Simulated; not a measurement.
# SiNi: magnetic states

Aim: for SiNi, compare magnetic states; the runs are relaxing cell and atoms and single point.

Computed with an electronic-structure code (DFT PBE, scalar-relativistic, plane waves, PAW, unless a step's input says otherwise).

## 1. Starting point

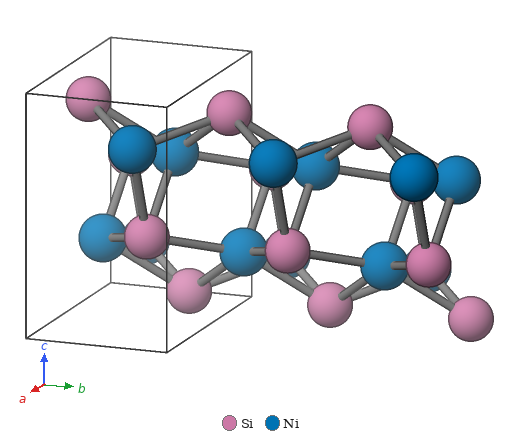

Start, viewed slightly off an axis; silicon pink, nickel blue. 1×3×1 cells are drawn.

As a file:

```
CELL_PARAMETERS angstrom
5.17310 0.00000 0.00000
0.00000 3.33810 0.00000
0.00000 0.00000 5.60490
ATOMIC_POSITIONS crystal
Si 0.32128 0.75000 0.08250
Si 0.17872 0.25000 0.58250
Si 0.82128 0.75000 0.41750
Si 0.67872 0.25000 0.91750
Ni 0.00779 0.25000 0.18752
Ni 0.49221 0.75000 0.68752
Ni 0.50779 0.25000 0.31248
Ni 0.99221 0.75000 0.81248
```

The structure rests on an entry of the Crystallography Open Database; cell or positions may have been set otherwise for this series.

## 2. Relaxing cell and atoms: SiNi, no spin

input.yaml reads:

```yaml
crystal:
  lattice:
    - [5.1731, 0.0, 0.0]
    - [0.0, 3.3381, 0.0]
    - [0.0, 0.0, 5.6049]
  atoms:
    - { symbol: Si, position: [0.32128, 0.75, 0.0825] }
    - { symbol: Si, position: [0.17872, 0.25, 0.5825] }
    - { symbol: Si, position: [0.82128, 0.75, 0.4175] }
    - { symbol: Si, position: [0.67872, 0.25, 0.9175] }
    - { symbol: Ni, position: [0.00779, 0.25, 0.18752] }
    - { symbol: Ni, position: [0.49221, 0.75, 0.68752] }
    - { symbol: Ni, position: [0.50779, 0.25, 0.31248] }
    - { symbol: Ni, position: [0.99221, 0.75, 0.81248] }
scf:
  occupations: { method: gaussian, width: 0.05 }
output:
  forces: true
  stress: true
hamiltonian:
  xc: pbe
kpoints:
  mp_grid: { grid: [6, 9, 6] }
relax:
  f_tol: 0.002
  cell: { stress_tol: 0.02 }
```

Launch:

```
$ dft run input.yaml --threads 4 --pin off --max-ram 12288MiB --backend cpu --events-out ev --progress --plain --runs-dir out
```

Log (excerpt; [...] marks lines left out):

```text
Warning: RAYON_NUM_THREADS=4 ignored (pool sized by the plan → 4); use --threads N
[...]
Pseudopotentials: kind: paw
Pseudopotential: Si, paw, valence charge 4, recommended cutoff 420 eV (normal), Si.paw
Pseudopotential: Ni, paw, valence charge 18, recommended cutoff 420 eV (normal), Ni.paw
Functional definition: PBE
[...]
Crystal: 8 atoms, lattice volume = 96.787 Å³
Basis set: ecut = 420 eV, 1905 PW (Γ), exchange–correlation on 72×48×80 points (8 copies of the dense FFT grid, shifted against one another)
Bands: 53, of which v1, the nominal top of the filled ones, is band 44 counted from 1 (43 counted from 0)
Symmetry: 8 space group operations
Space group: Pnma (ITA 62), of the structure as read, at distance tolerance 4.6e-5 Å
k-points: 80 of 324
[...]
SCF iter   1: F=—  HF=-25906.140992 eV  |F-HF|=—  |Δ(HF+E_count)|=         —  Δρ=3.72e-3  dr2=3.07e-3  ethr=1.77e-3  ⟨swp⟩=6.6  Hψ=16273  notcnv=0  defer=19
[...]
relax step   1: F+E_penalty+E_count = -25906.14100562 eV  Δ(F+E_penalty+E_count) = +0.000e0 eV  max|allowed force component| = 3.411e-2 eV/Å  Δτ_max = 0.0000 Å  P = +1.760 GPa  Ω = 96.787 Å³  (7 SCF iters, dr2 threshold 1.00e-7 eV, accepted)
[...]
  atom   3  Si    -0.00001711     0.00000000    -0.00005930
  atom   4  Si     0.00001711    -0.00000000    -0.00005930
  atom   5  Ni     0.00002660     0.00000000     0.00013777
  atom   6  Ni    -0.00002660     0.00000000     0.00013777
  atom   7  Ni     0.00002660    -0.00000000    -0.00013777
  atom   8  Ni    -0.00002660    -0.00000000    -0.00013777
[...]
--- Stress (GPa, compression-positive) ---
        0.001904      -0.000000      -0.000000
       -0.000000      -0.002216      -0.000000
       -0.000000      -0.000000       0.001478
  P = ⅓ Tr σ = 0.0004 GPa (0.004 kbar)
--- Relaxed structure (6 steps of the walk, 6 accepted, 1 SCFs on fresh bases) ---
  F+E_penalty+E_count = -25906.14712017 eV   max|allowed force component| = 1.378e-4 eV/Å   (the final SCF, on the basis selected at the relaxed cell)
  cell:  # Å, volume = 97.7584 Å³
    - [5.206242065660569, -7.0522203711536475e-34, -2.5880048463805148e-18]
    - [-4.550684236481453e-34, 3.3414232647856967, 6.388565387483134e-34]
    - [-2.8040262827855917e-18, 1.0726841658519582e-33, 5.61950440440382]
  atoms:
    - { symbol: Si, position: [0.32063648101638803, 0.7499999999999999, 0.08241439686259877] }
    - { symbol: Si, position: [0.17936351898361189, 0.25, 0.5824143968625988] }
    - { symbol: Si, position: [0.8206364810163881, 0.7499999999999999, 0.41758560313740123] }
    - { symbol: Si, position: [0.6793635189836118, 0.25, 0.9175856031374012] }
    - { symbol: Ni, position: [0.008016414011088826, 0.25, 0.18798108311866604] }
    - { symbol: Ni, position: [0.4919835859889111, 0.7499999999999999, 0.6879810831186658] }
    - { symbol: Ni, position: [0.5080164140110888, 0.25, 0.3120189168813339] }
    - { symbol: Ni, position: [0.9919835859889112, 0.7499999999999999, 0.8120189168813339] }
```

Wall time 37 s (4 threads of Arm Neoverse V2, shared host); peak memory 0.64 GiB.

Relaxation path:

```csv
step,E - E(step 1) (eV/cell),largest force component (eV/Å),pressure (GPa),volume (Å³)
1,0.0000,0.0341,1.76,96.79
2,-0.0048,0.0215,0.75,97.35
3,-0.0058,0.0044,0.01,97.76
4,-0.0058,0.0014,-0.01,97.76
5,-0.0058,0.0020,0.00,97.76
6,-0.0058,0.0001,0.00,97.76
7,-0.0061,0.0001,0.00,97.76
```

Step 1 is the start. Step 7 repeats the geometry before it on a plane-wave basis chosen anew for that cell, so its energy need not be comparable with the rows above.

|  | before | after | change |
| --- | --- | --- | --- |
| a (Å) | 5.173 | 5.206 | +0.6 % |
| b (Å) | 3.338 | 3.341 | +0.1 % |
| c (Å) | 5.605 | 5.620 | +0.3 % |
| volume (Å³/atom) | 12.10 | 12.22 | +1.0 % |
| shortest distance (Å) | 2.278 | 2.288 | +0.5 % |
| space group (0.01 Å) | Pnma | Pnma | same |

The run keeps the 8 symmetry operations of the start, so it could not have lowered the symmetry.

## 3. Single point

Edit input.yaml of step 2 so:

```diff
@@ -16,5 +16,3 @@
   occupations: { method: gaussian, width: 0.05 }
-output:
-  forces: true
-  stress: true
+output: {}
 hamiltonian:
@@ -23,4 +21 @@
   mp_grid: { grid: [6, 9, 6] }
-relax:
-  f_tol: 0.002
-  cell: { stress_tol: 0.02 }
```

Launch:

```
$ dft run input.yaml --threads 4 --pin off --max-ram 12288MiB --backend cpu --events-out ev --progress --plain --runs-dir out
```

Log (excerpt; [...] marks lines left out):

```text
Warning: RAYON_NUM_THREADS=4 ignored (pool sized by the plan → 4); use --threads N
[...]
[... 4 set-up lines as earlier in the session ...]
[...]
Crystal: 8 atoms, lattice volume = 96.787 Å³
Basis set: ecut = 420 eV, 1905 PW (Γ)
Bands: 52, of which v1, the nominal top of the filled ones, is band 44 counted from 1 (43 counted from 0)
[... 2 set-up lines as earlier in the session ...]
k-points: 80 of 324
[...]
SCF iter   1: F=—  HF=-25906.141117 eV  |F-HF|=—  |Δ(HF+E_count)|=         —  Δρ=3.73e-3  dr2=3.08e-3  ethr=1.77e-3  ⟨swp⟩=7.0  Hψ=16126  notcnv=0  defer=14
[...]
SCF iter   6: F=-25906.141050 eV  HF=-25906.141050 eV  |F-HF|=7.17e-9  |Δ(HF+E_count)|=   4.74e-7  Δρ=1.13e-5  dr2=9.19e-8  ethr=1.14e-10  ⟨swp⟩=2.1  Hψ=12724  notcnv=0
[...]
SCF converged after 6 iterations
Free energy (F): -25906.141050 eV
[...]
E sigma→0 (E₀):  -25906.139640 eV
Entropy (-TS):   -0.002818 eV (-0.352 meV/atom)
Fermi energy:    14.726917 eV
[...]
```

It took 4.6 s on 4 threads of Arm Neoverse V2, shared host; peak memory 0.59 GiB.

## 4. Single point: moments ++++

input.yaml reads:

```yaml
crystal:
  lattice:
    - [5.1731, 0.0, 0.0]
    - [0.0, 3.3381, 0.0]
    - [0.0, 0.0, 5.6049]
  atoms:
    - { symbol: Si, position: [0.32128, 0.75, 0.0825] }
    - { symbol: Si, position: [0.17872, 0.25, 0.5825] }
    - { symbol: Si, position: [0.82128, 0.75, 0.4175] }
    - { symbol: Si, position: [0.67872, 0.25, 0.9175] }
    - { symbol: Ni, position: [0.00779, 0.25, 0.18752], spin: 1.5 }
    - { symbol: Ni, position: [0.49221, 0.75, 0.68752], spin: 1.5 }
    - { symbol: Ni, position: [0.50779, 0.25, 0.31248], spin: 1.5 }
    - { symbol: Ni, position: [0.99221, 0.75, 0.81248], spin: 1.5 }
magnetization:
  spin_polarized: true
scf:
  occupations: { method: gaussian, width: 0.05 }
output:
  populations: true
hamiltonian:
  xc: pbe
kpoints:
  mp_grid: { grid: [6, 9, 6] }
```

Launch:

```
$ dft run input.yaml --threads 4 --pin off --max-ram 12288MiB --backend cpu --events-out ev --progress --plain --runs-dir out
```

Log (excerpt; [...] marks lines left out):

```text
[...]
WARN: the starting moments were not kept: the SCF closed with an absolute magnetisation of 6.0e-7 μB, where they sum to 6 μB in size (4 sites). That is at most 0.1 of that sum. Measured as dr2_m measures the in/out step, that magnetisation stands 8.5e-14 eV from none, at or under the [...]
SCF converged after 12 iterations
Magnetization: -0.0000 μB (44.0000 up, 44.0000 down)
Absolute magnetization: 0.0000 μB (∫|ρ↑−ρ↓|, with the PAW one-centre terms)
Spin contamination: 0.0000 ħ² per cell (⟨S²⟩ above its minimum at these occupations)
[...]
Free energy (F): -25906.141050 eV
[...]
E sigma→0 (E₀):  -25906.139640 eV
Entropy (-TS):   -0.002818 eV (-0.352 meV/atom)
Fermi energy:    14.726923 eV
[...]
--- Band table (eV; the first three rows and the last of 160) ---
[...]
--- Löwdin populations: 8 sites ---
  site symbol       q [e]    m [muB]
     0     Si      4.2584     0.0000
     1     Si      4.2584     0.0000
     2     Si      4.2584     0.0000
     3     Si      4.2584     0.0000
     4     Ni     17.4940    -0.0000
     5     Ni     17.4940    -0.0000
     6     Ni     17.4940    -0.0000
     7     Ni     17.4940    -0.0000
  spilling = 0.011252 (of n_electrons = 88.000000)
```

Run time: 23 s. Hardware: 4 threads of Arm Neoverse V2, shared host; peak memory 0.86 GiB.

Site by site:

| atom | Löwdin electrons |
| --- | --- |
| Si1 | 4.26 |
| Si2 | 4.26 |
| Si3 | 4.26 |
| Si4 | 4.26 |
| Ni5 | 17.49 |
| Ni6 | 17.49 |
| Ni7 | 17.49 |
| Ni8 | 17.49 |

The Löwdin counts miss 0.99 of the 88 electrons, which the atomic orbitals do not span, so they are no charges.

## 5. Single point: moments ++−−

Edit input.yaml of step 4 so:

```diff
@@ -12,4 +12,4 @@
     - { symbol: Ni, position: [0.49221, 0.75, 0.68752], spin: 1.5 }
-    - { symbol: Ni, position: [0.50779, 0.25, 0.31248], spin: 1.5 }
-    - { symbol: Ni, position: [0.99221, 0.75, 0.81248], spin: 1.5 }
+    - { symbol: Ni, position: [0.50779, 0.25, 0.31248], spin: -1.5 }
+    - { symbol: Ni, position: [0.99221, 0.75, 0.81248], spin: -1.5 }
 magnetization:
```

Launch:

```
$ dft run input.yaml --threads 4 --pin off --max-ram 12288MiB --backend cpu --events-out ev --progress --plain --runs-dir out
```

Log (excerpt; [...] marks lines left out):

```text
[...]
WARN: the starting moments were not kept: the SCF closed with an absolute magnetisation of 4.0e-7 μB, where they sum to 6 μB in size (4 sites). That is at most 0.1 of that sum. Measured as dr2_m measures the in/out step, that magnetisation stands 4.6e-14 eV from none, at or under the [...]
SCF converged after 13 iterations
Magnetization: -0.0000 μB (44.0000 up, 44.0000 down)
Absolute magnetization: 0.0000 μB (∫|ρ↑−ρ↓|, with the PAW one-centre terms)
Spin contamination: 0.0000 ħ² per cell (⟨S²⟩ above its minimum at these occupations)
[...]
Free energy (F): -25906.141050 eV
[...]
E sigma→0 (E₀):  -25906.139640 eV
Entropy (-TS):   -0.002818 eV (-0.352 meV/atom)
Fermi energy:    14.726924 eV
[...]
--- Band table (eV; the first three rows and the last of 160) ---
[...]
--- Löwdin populations: 8 sites ---
  site symbol       q [e]    m [muB]
     0     Si      4.2584    -0.0000
     1     Si      4.2584    -0.0000
     2     Si      4.2584     0.0000
     3     Si      4.2584     0.0000
     4     Ni     17.4940    -0.0000
     5     Ni     17.4940    -0.0000
     6     Ni     17.4940     0.0000
     7     Ni     17.4940     0.0000
  spilling = 0.011252 (of n_electrons = 88.000000)
```

Run time: 1.9 min. Hardware: 4 threads of Arm Neoverse V2, shared host; peak memory 1.1 GiB.

By site:

| atom | Löwdin electrons |
| --- | --- |
| Si1 | 4.26 |
| Si2 | 4.26 |
| Si3 | 4.26 |
| Si4 | 4.26 |
| Ni5 | 17.49 |
| Ni6 | 17.49 |
| Ni7 | 17.49 |
| Ni8 | 17.49 |

The Löwdin counts miss 0.99 of the 88 electrons, which the atomic orbitals do not span, so they are no charges.

## 6. Single point: moments +−+−

Edit input.yaml of step 5 so:

```diff
@@ -11,4 +11,4 @@
     - { symbol: Ni, position: [0.00779, 0.25, 0.18752], spin: 1.5 }
-    - { symbol: Ni, position: [0.49221, 0.75, 0.68752], spin: 1.5 }
-    - { symbol: Ni, position: [0.50779, 0.25, 0.31248], spin: -1.5 }
+    - { symbol: Ni, position: [0.49221, 0.75, 0.68752], spin: -1.5 }
+    - { symbol: Ni, position: [0.50779, 0.25, 0.31248], spin: 1.5 }
     - { symbol: Ni, position: [0.99221, 0.75, 0.81248], spin: -1.5 }
```

Launch:

```
$ dft run input.yaml --threads 4 --pin off --max-ram 12288MiB --backend cpu --events-out ev --progress --plain --runs-dir out
```

Log (excerpt; [...] marks lines left out):

```text
Warning: RAYON_NUM_THREADS=4 ignored (pool sized by the plan → 4); use --threads N
[...]
[... 4 set-up lines as earlier in the session ...]
[...]
Crystal: 8 atoms, lattice volume = 96.787 Å³
Basis set: ecut = 420 eV, 1905 PW (Γ)
Bands: 57, of which v1, the nominal top of the filled ones, is band 44 counted from 1 (43 counted from 0)
Symmetry: 4 space group operations
Space group: Pmc21 (ITA 26), of the structure as read, at distance tolerance 4.6e-5 Å
Magnetic group: BNS 62.443 (UNI 541), of the structure as read, at distance tolerance 4.6e-5 Å
k-points: 80 of 324 (time reversal used)
[...]
Starting moments: Σ|m| = 6 μB on 4 of 8 sites
Starting magnetic order: antiferromagnet; an inversion exchanges its spin sublattices: spin-degenerate at every k-point
[...]
WARN: the starting moments were not kept: the SCF closed with an absolute magnetisation of 4.9e-7 μB, where they sum to 6 μB in size (4 sites). That is at most 0.1 of that sum. Measured as dr2_m measures the in/out step, that magnetisation stands 1.2e-13 eV from none, at or under the [...]
SCF converged after 13 iterations
Magnetization: -0.0000 μB (44.0000 up, 44.0000 down)
Absolute magnetization: 0.0000 μB (∫|ρ↑−ρ↓|, with the PAW one-centre terms)
Spin contamination: 0.0000 ħ² per cell (⟨S²⟩ above its minimum at these occupations)
[...]
Free energy (F): -25906.141050 eV
[...]
E sigma→0 (E₀):  -25906.139640 eV
Entropy (-TS):   -0.002818 eV (-0.352 meV/atom)
Fermi energy:    14.726920 eV
[...]
--- Band table (eV; the first three rows and the last of 160) ---
[...]
--- Löwdin populations: 8 sites ---
  site symbol       q [e]    m [muB]
     0     Si      4.2584     0.0000
     1     Si      4.2584    -0.0000
     2     Si      4.2584     0.0000
     3     Si      4.2584    -0.0000
     4     Ni     17.4940    -0.0000
     5     Ni     17.4940     0.0000
     6     Ni     17.4940    -0.0000
     7     Ni     17.4940     0.0000
  spilling = 0.011252 (of n_electrons = 88.000000)
```

Wall time 1.9 min (4 threads of Arm Neoverse V2, shared host); peak memory 1.1 GiB.

By site:

| atom | Löwdin electrons |
| --- | --- |
| Si1 | 4.26 |
| Si2 | 4.26 |
| Si3 | 4.26 |
| Si4 | 4.26 |
| Ni5 | 17.49 |
| Ni6 | 17.49 |
| Ni7 | 17.49 |
| Ni8 | 17.49 |

The Löwdin counts miss 0.99 of the 88 electrons, which the atomic orbitals do not span, so they are no charges.

## 7. Single point: moments +−−+

Edit input.yaml of step 6 so:

```diff
@@ -12,4 +12,4 @@
     - { symbol: Ni, position: [0.49221, 0.75, 0.68752], spin: -1.5 }
-    - { symbol: Ni, position: [0.50779, 0.25, 0.31248], spin: 1.5 }
-    - { symbol: Ni, position: [0.99221, 0.75, 0.81248], spin: -1.5 }
+    - { symbol: Ni, position: [0.50779, 0.25, 0.31248], spin: -1.5 }
+    - { symbol: Ni, position: [0.99221, 0.75, 0.81248], spin: 1.5 }
 magnetization:
```

Launch:

```
$ dft run input.yaml --threads 4 --pin off --max-ram 12288MiB --backend cpu --events-out ev --progress --plain --runs-dir out
```

Log (excerpt; [...] marks lines left out):

```text
Warning: RAYON_NUM_THREADS=4 ignored (pool sized by the plan → 4); use --threads N
[...]
[... 4 set-up lines as earlier in the session ...]
[...]
Crystal: 8 atoms, lattice volume = 96.787 Å³
Basis set: ecut = 420 eV, 1905 PW (Γ)
Bands: 57, of which v1, the nominal top of the filled ones, is band 44 counted from 1 (43 counted from 0)
[... 1 set-up line as earlier in the session ...]
Space group: P21/m (ITA 11), of the structure as read, at distance tolerance 4.6e-5 Å
Magnetic group: BNS 62.448 (UNI 546), of the structure as read, at distance tolerance 4.6e-5 Å
k-points: 100 of 324
[...]
Starting moments: Σ|m| = 6 μB on 4 of 8 sites
Starting magnetic order: altermagnet, d-wave, planar spin-momentum locking; spin-degenerate planes through Γ normal to [0 0 1], [1 0 0] of the run's lattice
[...]
WARN: the starting moments were not kept: the SCF closed with an absolute magnetisation of 3.7e-7 μB, where they sum to 6 μB in size (4 sites). That is at most 0.1 of that sum. Measured as dr2_m measures the in/out step, that magnetisation stands 3.1e-14 eV from none, at or under the [...]
SCF converged after 13 iterations
Magnetization: 0.0000 μB (44.0000 up, 44.0000 down)
Absolute magnetization: 0.0000 μB (∫|ρ↑−ρ↓|, with the PAW one-centre terms)
Spin contamination: 0.0000 ħ² per cell (⟨S²⟩ above its minimum at these occupations)
[...]
Free energy (F): -25906.141050 eV
[...]
E sigma→0 (E₀):  -25906.139640 eV
Entropy (-TS):   -0.002818 eV (-0.352 meV/atom)
Fermi energy:    14.726915 eV
[...]
--- Band table (eV; the first three rows and the last of 200) ---
[...]
--- Löwdin populations: 8 sites ---
  site symbol       q [e]    m [muB]
     0     Si      4.2584    -0.0000
     1     Si      4.2584     0.0000
     2     Si      4.2584     0.0000
     3     Si      4.2584    -0.0000
     4     Ni     17.4940    -0.0000
     5     Ni     17.4940     0.0000
     6     Ni     17.4940     0.0000
     7     Ni     17.4940    -0.0000
  spilling = 0.011252 (of n_electrons = 88.000000)
```

Run time: 87 s. Hardware: 4 threads of Arm Neoverse V2, shared host; peak memory 1.3 GiB.

Site by site:

| atom | Löwdin electrons |
| --- | --- |
| Si1 | 4.26 |
| Si2 | 4.26 |
| Si3 | 4.26 |
| Si4 | 4.26 |
| Ni5 | 17.49 |
| Ni6 | 17.49 |
| Ni7 | 17.49 |
| Ni8 | 17.49 |

The Löwdin counts miss 0.99 of the 88 electrons, which the atomic orbitals do not span, so they are no charges.

## 8. The runs side by side

```
step  volume (Å³/atom)  pressure (GPa)  energy above the lowest (meV/atom)  gap on the mesh (eV)     time
   2             12.22             0.0                                 0.0                   n/a     37 s
   3             12.10             n/a                                 0.8                   n/a    4.6 s
   4             12.10             n/a                                 0.8                  0.00     23 s
   5             12.10             n/a                                 0.8                  0.00  1.9 min
   6             12.10             n/a                                 0.8                  0.00  1.9 min
   7             12.10             n/a                                 0.8                  0.00     87 s
```

| quantity | value |
| --- | --- |
| relaxed cell, step 2 | a = 5.206 Å, b = 3.341 Å, c = 5.620 Å, α = 90.00°, β = 90.00°, γ = 90.00° |

All runs end in the same magnetic state. The starting moments died out in steps 4, 5, 6, 7.
